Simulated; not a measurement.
Single-point calculation, with input and output: BH2S2 (charge −1)

- system: BH2S2, charge −1
- method: RKS r2SCAN-D4/def2-TZVPPD

The geometry is a minimum found at another level. The geometry comes from this level: PBE0-D4/def2-TZVPD.

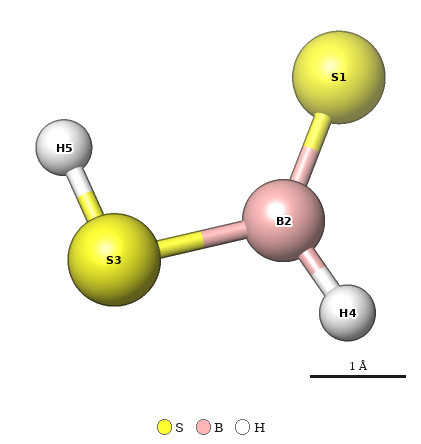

Figure 1. The input geometry (ball-and-stick view, seen at a tilt; atoms are numbered from 1 in the order of the input). Bond lengths as drawn: B–H 1.21 Å, B–S 1.73 to 1.87 Å and H–S 1.34 Å.

## The input
```yaml
crystal:
  periodic: [false, false, false]
  atoms:
    - {symbol: S, position_ang: [-1.227515, -1.084322, 0.894578]}
    - {symbol: B, position_ang: [-0.524653, -0.024461, -0.278964]}
    - {symbol: S, position_ang: [1.216790, 0.647478, -0.242764]}
    - {symbol: H, position_ang: [-1.073158, 0.413068, -1.268321]}
    - {symbol: H, position_ang: [1.608536, 0.048237, 0.895471]}
basis:
  gaussian: {orbitals: "def2-TZVPPD.json"}
total_charge: -1
hamiltonian: {xc: r2scan, dispersion: d4}
```

Machine: 2 threads of Arm Neoverse V2, 95 GiB of memory available, shared host.

Command:
```bash
dft run in.yaml --threads 2 --pin off --events-out ev --progress --plain --max-ram 4352MiB
```

## What the program printed
```
Functional definition: r2SCAN
  name "r2SCAN"
  cite "Furness, Kaplan, Ning, Perdew & Sun, J. Phys. Chem. Lett. 11, 8208 (2020) doi:10.1021/acs.jpclett.0c02405"
  cite "Furness, Kaplan, Ning, Perdew & Sun, J. Phys. Chem. Lett. 11, 9248 (2020) doi:10.1021/acs.jpclett.0c03077"
  parent r2scan
  parameter k0 = 0.174
  parameter k1 = 0.065
  parameter a1 = 4.9479
  exchange = r2scan_x(k0 = k0, k1 = k1, a1 = a1)
  correlation = r2scan_c
919 factors; their error is unknown
mean field evaluation 1: about -22380.5807 eV, gradient 1.8e1 eV
mean field evaluation 2: about -22378.9599 eV, gradient 2.9e1 eV
mean field evaluation 4: about -22381.7296 eV, gradient 1.3e0 eV
mean field evaluation 8: about -22381.7071 eV, gradient 2.6e-1 eV
mean field evaluation 16: about -22381.7071 eV, gradient 1.3e-5 eV
mean field -22381.70714629 eV, -822.5125667600 hartree, gradient 1.3e-5 eV, S^2 0.000000; 0 other end points of the search recorded, 0 dependent functions left out
reference -22381.70716532 eV, -822.5125674594 hartree; 20, 20 occupied and 153, 153 virtual orbitals, 919 factors
Total energy: -22381.73455992 eV, -822.5135741923 hartree
```

## Results in brief

| quantity | value |
| --- | --- |
| outcome | converged |
| total energy | −22381.7346 eV |
| mean-field energy | −22381.7072 eV |
| dispersion energy | −0.0274 eV |
| SCF solution under orbital rotations | stable |
| wall time | 3.6 s (CPU time 6.8 s) |
| peak memory | 0.21 GiB |
